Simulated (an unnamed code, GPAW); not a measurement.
**Energy-loss spectra of SnS2 (model structure) at finite momentum**

What would EELS show for SnS2 (model structure) at finite q? The cell was made here by substitution or stacking, whether or not such a phase is known. The cell is first relaxed with the unnamed code.

Calculated with GPAW 26.7.0; DFT, PBE, plane-wave PAW (GPAW data sets), scalar-relativistic, RPA, finite momentum transfer.

## 1. Set-up

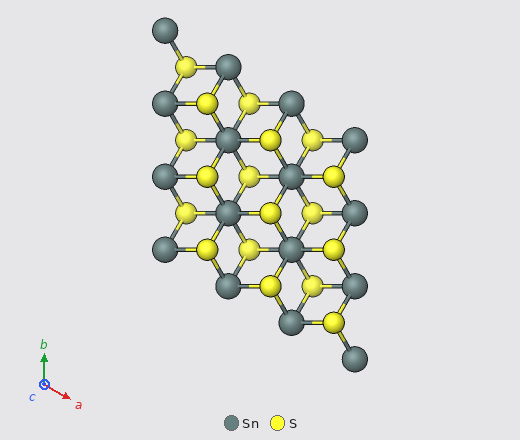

The cell as given, from above (tin teal, sulfur yellow). 3×3×1 cells are drawn. Some periodic images of atoms are drawn too.

The cell holds 3 atoms: 1 Sn and 2 S. Its edges and angles: a = 3.238 Å, b = 3.238 Å, c = 29.204 Å, α = 90.0°, β = 90.0°, γ = 120.0°. All Ti replaced by Sn in a single layer of TiS2. Vacuum lies along c. The height across the vacuum is the one that the program set for its solve, not the one typed.

## 2. Relaxation

Spectra hang on bond lengths, so the cell is first brought to its minimum.

This step: DFT, PBE, plane-wave PAW, default files, scalar-relativistic, relaxation (unnamed code).

input.yaml

```yaml
crystal:
  lattice:
    - [3.2377113504, 2.9e-09, 0.0]
    - [-1.6188556777, 2.8039402782, 0.0]
    - [0.0, 0.0, 18.8475]
  atoms:
    - { symbol: Sn, position: [0.0, 0.0, 0.5] }
    - { symbol: S, position: [0.3333333333, 0.6666666667, 0.42831817] }
    - { symbol: S, position: [0.6666666667, 0.3333333333, 0.57168183] }
  periodic: [true, true, false]
kpoints:
  mp_grid: { grid: [8, 8, 1] }
scf:
  occupations: { method: fermi_dirac, width: 0.05 }
hamiltonian:
  xc: pbe
output:
  forces: true
  stress: true
relax:
  f_tol: 0.02
  max_steps: 50
  cell: {}
```

On the command line:

```
dft run input.yaml --threads 1 --pin off --max-ram 4096MiB --backend cpu --events-out ev --progress --plain --runs-dir out
```

Numbers of over 12 decimals in the logs are rounded to 6 here.

What it wrote:

```text
[...]
F+E_penalty+E_count = -7829.47740390 eV   max|allowed force component| = 7.338e-4 eV/Å   (the final SCF, on the basis selected at the relaxed cell)
  cell:  # Å, volume = 346.3809 Å³
    - [3.700750, 3.307169508867797e-9, 0]
    - [-1.850375, 3.204944, 0]
    - [0, 0, 29.204093]
  atoms:
    - { symbol: Sn, position: [0, 0, 0.322686] }
    - { symbol: S, position: [0.333333, 0.666667, 0.272055] }
    - { symbol: S, position: [0.666667, 0.333333, 0.373317] }
[key lines of the parts left out:]
SCF converged after 6 iterations
Free energy (F): -7829.477404 eV
Fermi energy:    -6.016009 eV
P = ½ c Tr σ = 0.0149 N/m
```

Wall time 30 s (1 thread of Arm Neoverse V1, shared host); peak memory 0.47 GiB.

With the open boundary the program solves in a cell lengthened to 29.2 Å along the normal; volumes below are of that cell.

Step by step:

```
step  energy less that of the first step (eV)  largest force component (eV/Å)  volume (Å³)
   1                                   0.0000                          5.7239       265.12
   2                                  -1.9871                          0.8941       279.77
   3                                  -2.6174                          0.5770       307.25
   4                                  -2.8669                          0.1541       334.05
   5                                  -2.8869                          0.0295       343.52
   6                                  -2.8874                          0.0065       345.50
  7*                                  -2.9003                          0.0142       345.50
   8                                  -2.9004                          0.0007       346.38
  9*                                  -2.9004                          0.0007       346.38
```

Relaxation steps marked * repeat the geometry before them on a plane-wave basis chosen anew for their cell, so energy and pressure can jump there.

Forces are held to the 12 operations that the run works with; a distortion that breaks them can't arise in this run.

```
cell as run  before  after   change
      a (Å)   3.238  3.701  +14.3 %
      b (Å)   3.238  3.701  +14.3 %
```

The atoms that moved most (Å, along periodic axes as changes of fractional coordinates times the final cell, across vacuum about the mean position):

```
atom     dx     dy      dz  length
  S2  0.000  0.000  -0.128   0.128
  S3  0.000  0.000   0.128   0.128
```

The relaxed structure:

```
Sn S
1.0
     3.70075    0.00000    0.00000
    -1.85038    3.20494    0.00000
     0.00000    0.00000   29.20409
Sn S
1 2
Direct
  0.00000 0.00000 0.32269
  0.33333 0.66667 0.27206
  0.66667 0.33333 0.37332
```

The relaxation ends with a largest force component of 7.3e-4 eV/Å.

## 3. Ground state

The self-consistent density comes first; it also tells whether there is a gap, which decides the occupations and the need for a Drude term.

This step: DFT, PBE, plane-wave PAW (GPAW data sets), scalar-relativistic, ground state (GPAW 26.7.0).

The cell differs from the one that the last finished run ended in (c 29.204 → 18.848 Å).

gs.py

```python
from ase import Atoms
from ase.dft.bandgap import bandgap
from gpaw import GPAW, PW, FermiDirac

atoms = Atoms(['Sn', 'S', 'S'],
              cell=[[3.700750189009, 0.000000003324, 0.000000000000],
                    [-1.850375097384, 3.204943675080, 0.000000000000],
                    [0.000000000000, 0.000000000000, 18.847500000000]],
              scaled_positions=[[0.000000000000, 1.000000000000, 0.500000000000],
                                [0.333333333333, 0.666666666667, 0.421547747600],
                                [0.666666666667, 0.333333333333, 0.578452252400]],
              pbc=[True, True, False])
atoms.calc = GPAW(mode=PW(450), xc='PBE', kpts={'size': (7, 7, 1), 'gamma': True},
                  occupations=FermiDirac(0.05), maxiter=150, txt='gs.txt')
print('energy (eV)', atoms.get_potential_energy())
print('Fermi level (eV)', atoms.calc.get_fermi_level())
print('valence electrons', atoms.calc.get_number_of_electrons())
print('gap (eV)', bandgap(atoms.calc, output=None)[0])
print('direct gap (eV)', bandgap(atoms.calc, direct=True, output=None)[0])
atoms.calc.write('gs.gpw')
```

On the command line:

```
OMP_NUM_THREADS=1 python gs.py
```

What it wrote:

```text
__  _  _
 | _ |_)|_||  |
 |__||  | ||/\| - 26.7.0

Versions:
  Python: 3.12.14
  ASE:    3.29.0
  Numpy:  2.5.5
  Scipy:  1.18.1
  Libxc:  7.0.0

Input parameters:
  mode=PW(ecut=450.000000),
  kpts=MonkhorstPack(size=(7, 7, 1), gamma=True),
  maxiter=150,
  occupations=Occupations(name='fermi-dirac', width=0.05, fixmagmom=False),
  xc=XC(name='PBE')

Diagonalizing LCAO Hamiltonian
Converting LCAO to pw mode

[...]
|         15 |         2.001 |     0.000 |
|         16 |         2.001 |     0.000 |

Gap: 1.673 eV
Transition (v -> c):
  (s=0, k=1, n=12, [0.14, 0.00, 0.00]) -> (s=0, k=5, n=13, [0.43, 0.00, 0.00])
Direct/indirect transitions are different
Direct gap: 1.890 eV
Transition at: (s=0, k=5, n=12, [0.43, 0.00, 0.00])
vacuum-level: 3.434  # V

--- standard output ---
energy (eV) -13.363374
Fermi level (eV) -2.550340
valence electrons 26.0
gap (eV) 1.673189
direct gap (eV) 1.889691
[key lines of the parts left out:]
Converged in 10 steps
Free energy:     -13.363374
dipole moment: (-6.146407, -10.645889, 0.000014)  # |e|*Ang
```

Read-outs, printed or worked out from the files:

* energy: -13.36 eV
* Fermi energy: -2.550 eV
* gap on the k-mesh: 1.673 eV
* direct gap on the mesh: 1.890 eV
* electrons: 26

There is a gap, 1.67 eV on this mesh (points off the mesh can give less).

## 4. Bands for the response

At the fixed density, many empty bands are solved on the mesh of the response, since the spectrum sums over them.

This step: DFT, PBE, plane-wave PAW (GPAW data sets), scalar-relativistic, bands at fixed density (GPAW 26.7.0).

nscf.py

```python
from ase.dft.bandgap import bandgap
from gpaw import GPAW, FermiDirac

calc = GPAW('gs.gpw').fixed_density(kpts={'size': (17, 17, 1), 'gamma': True}, nbands=57, convergence={'bands': 51},
                                    occupations=FermiDirac(0.001), txt='nscf.txt')
print('gap (eV)', bandgap(calc, output=None)[0])
print('direct gap (eV)', bandgap(calc, direct=True, output=None)[0])
print('top band over the Fermi level (eV)', min(calc.get_eigenvalues(kpt=k)[50] for k in range(len(calc.get_ibz_k_points()))) - calc.get_fermi_level())
calc.write('full.gpw', mode='all')
```

On the command line:

```
OMP_NUM_THREADS=1 python nscf.py
```

What it wrote:

```text
Diagonalizing LCAO Hamiltonian
Converting LCAO to pw mode
convergence criteria:
- Maximum integral of absolute [eigenst]ate change: 4e-08 eV^2 / valence electron
maximum number of iterations: 150

SCF iterations
|iter     |      energy | eigst |  dens |
|iter:   1||             | +3.54 |       |
|iter:   2||             | +2.15 |       |
|iter:   3||             | +1.25 |       |
[...]
|iter:  14||             | -6.88 |       |
|iter:  15||             | -7.27 |       |
|iter:  16||             | -7.63c|       |
SCF steps: 16
  __  _  _
 | _ |_)|_||  |
 |__||  | ||/\| - 26.7.0

Versions:
  Python: 3.12.14
  ASE:    3.29.0
  Numpy:  2.5.5
  Scipy:  1.18.1
  Libxc:  7.0.0

Input parameters:
  mode=PW(ecut=450.000000),
  convergence={'bands': 51},
  gpts=array([20, 20, 96]),
  kpts=MonkhorstPack(size=(17, 17, 1), gamma=True),
  maxiter=150,
  nbands=57,
  occupations=Occupations(name='fermi-dirac', width=0.001, fixmagmom=False),
  parallel={},
  xc=XC(name='PBE')

--- standard output ---
gap (eV) 1.600092
direct gap (eV) 1.826320
top band over the Fermi level (eV) 18.789629
```

This step gave:

| Property | Result |
| --- | --- |
| gap on the k-mesh | 1.600 eV |
| direct gap on the mesh | 1.826 eV |

## 5. Loss at finite momentum

The inverse dielectric function at finite momentum is what electrons and inelastic X-rays measure.

This step: DFT, PBE, plane-wave PAW (GPAW data sets), scalar-relativistic, RPA, finite momentum transfer (GPAW 26.7.0).

eels.py

```python
import numpy as np
from gpaw.response.df import DielectricFunction

df = DielectricFunction('full.gpw', frequencies={'type': 'nonlinear', 'domega0': 0.03, 'omega2': 8},
                        ecut=50,
                        eta=0.1,
                        nbands=51,
                        truncation='2D',
                        txt='df.txt')
for i, q_c in enumerate([[0.0588235294, 0.0588235294, 0.0000000000], [0.1176470588, 0.1176470588, 0.0000000000], [0.1764705882, 0.1764705882, 0.0000000000], [0.3529411765, 0.3529411765, 0.0000000000], [0.4705882353, 0.4705882353, 0.0000000000]]):
    df.get_eels_spectrum(xc='RPA', q_c=np.array(q_c), filename=f'eels_{i}.csv')
```

On the command line:

```
OMP_NUM_THREADS=1 python eels.py
```

What it wrote:

```text
Using integrator: PointIntegrator
NonLinearFrequencyDescriptor(from 0.000 to 42.305 eV, 443 points)
Nonperiodic BCs:  [False False  True]
Using integrator: PointIntegrator
NonLinearFrequencyDescriptor(from 0.000 to 42.305 eV, 443 points)
Nonperiodic BCs:  [False False  True]

Calculating chi0 body with:
    Ground state adapter containing:
    Number of spins: 1
    Number of kpoints: 289
    Number of irreducible kpoints: 33
    Number of completely occupied states: 13
    Number of partially occupied states: 13

    Linear response parametrization:
    q_c: [0.0588235294, 0.0588235294, 0.0]
    Number of frequency points: 443
    Planewave cutoff: 50.0
    Number of bands: 51
    Number of planewaves: 173
    Broadening (eta): 0.1

Integrating chi0 body.

Symmetries of q_c:
    Direct symmetries (Uq -> q): 2
    Indirect symmetries (TUq -> q): 0
In total 2 allowed symmetries.

153 groups of equivalent kpoints. 47.058824% reduction.

Integral kind: spectral function
```

Read-outs, printed or worked out from the files:

| Item | Value |
| --- | --- |
| centre of weight of the strongest loss peak in the window | 11.55 eV |

The loss function −Im 1/ε(q,E) has structure finer than the step of the table below, so its rows give means over 2 eV, whole bins alone (the curve runs from 0 to 18.7 eV). Peaks (eV: height): q = 0.20 Å⁻¹ 8.3: 0.905, 11.2: 1.11; q = 0.40 Å⁻¹ 8.8: 0.433, 15.4: 0.667; q = 0.60 Å⁻¹ 9.0: 0.288, 17.5: 0.493; q = 1.20 Å⁻¹ 3.9: 0.0629, 11.4: 0.187, 13.1: 0.205, 14.7: 0.209; q = 1.60 Å⁻¹ 15.4: 0.162, 18.5: 0.190.

The momentum lies along (0.50, 0.87, 0.00); shown as far as the bands summed reach, 19 eV; for a sheet the height is as the program scales it. Table of loss function −Im 1/ε(q,E) by energy loss; means over each step:

```
energy loss (eV)  q = 0.20 Å⁻¹  q = 0.40 Å⁻¹  q = 0.60 Å⁻¹  q = 1.20 Å⁻¹  q = 1.60 Å⁻¹
               2        0.0147       0.00904       0.00806       0.00780       0.00307
               4        0.0863        0.0408        0.0358        0.0336        0.0166
               6         0.227        0.0954        0.0617        0.0300        0.0322
               8         0.617         0.303         0.196        0.0662        0.0419
              10         0.768         0.354         0.237        0.0942        0.0544
              12         0.920         0.462         0.283         0.155        0.0947
              14         0.743         0.581         0.355         0.185         0.131
              16         0.520         0.599         0.429         0.157         0.138
```

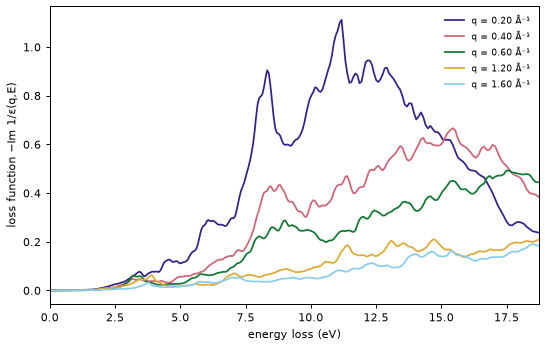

Loss function −Im 1/ε(q,E) against energy loss.

## 6. What came out

```json
{
 "centre of weight of the strongest loss peak in the window (loss at finite momentum, q = 0.20 per Å)": "11.5 eV"
}
```

At q = 0.20 Å⁻¹ the loss function has distinct maxima near 8.3 eV, 11.2 eV, 12.2 eV and 12.9 eV. Heights and fine structure depend on the k-mesh and the broadening typed. The window ends at 19 eV, and stronger loss can lie above it. Excitons are missing, and the PBE gap sets the onset of loss too low as a rule.

[Machine, clock and banner lines and Python warnings are left out of the logs.]

[Logs are printed without paths, hosts, clocks, repeated set-up lines and the standing remarks that a program may print on its own settings, such as how far it seeks lower states.]

[Hosts, paths, dates, database ids (printed as entryN), source tags and the programs' standing remarks are cut or masked in the printed files.]
